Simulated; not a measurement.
# CaC₂: Seebeck coefficient, conductivity and power factor with electrons

CaC₂ in the orthorhombic space group Immm, a = 3.733 Å, b = 4.844 Å and c = 5.261 Å, at 600 K. The bands were computed in the unnamed code with PBEsol on 12 × 12 × 12 k-points. The curves assume rigid bands and one relaxation time τ for all carriers.

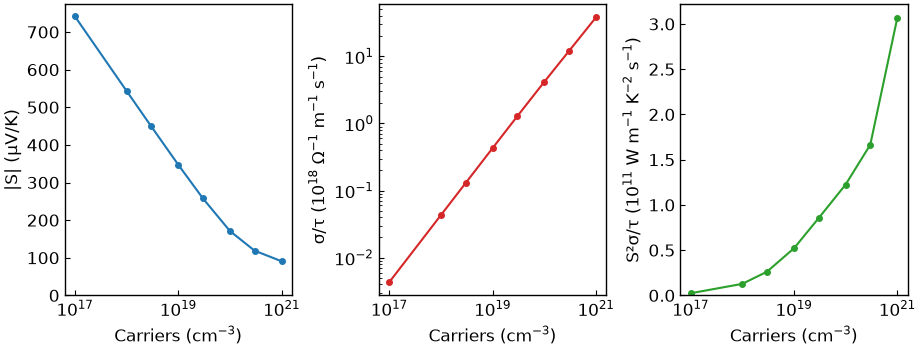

|S| falls with doping while the conductivity rises, so their combination S²σ has a best doping. Here S²σ/τ still rises at 10²¹ cm⁻³, the heaviest doping shown, where |S| is 91 µV/K. To turn this into a power factor one needs τ, which these bands don't give: with τ = 10 fs it would be 31 µW cm⁻¹ K⁻². Whether the crystal can be doped that far is another question. The structure is taken as given: this run doesn't tell whether it is the form that the compound takes at room conditions.

Measured cost of this study's runs, whether or not they are used above (unnamed code, PBEsol, CaC2, 3 atoms, cutoff 420 eV), all on 1 × NVIDIA GB200 (shared by up to 2 runs) with 16 threads of Arm Neoverse V2, shared host:

| run | k-mesh | dense mesh | runs | wall time |
| --- | --- | --- | --- | --- |
| SCF | 6×6×6 | – | 1 | 1.1 s |
| cell relaxation | 10×10×10 | – | 2 | 2.7 to 6.2 s each |
| SCF, dense-mesh levels and bands, from a saved state | 10×10×10 | 12×12×12 | 1 | 2.6 s |
| SCF and states at listed k-points, from a saved state | 10×10×10 | – | 3 | 1.9 to 2.3 s each |

Each time is that of one step. Some steps read the files of earlier runs, which need not all be listed here.
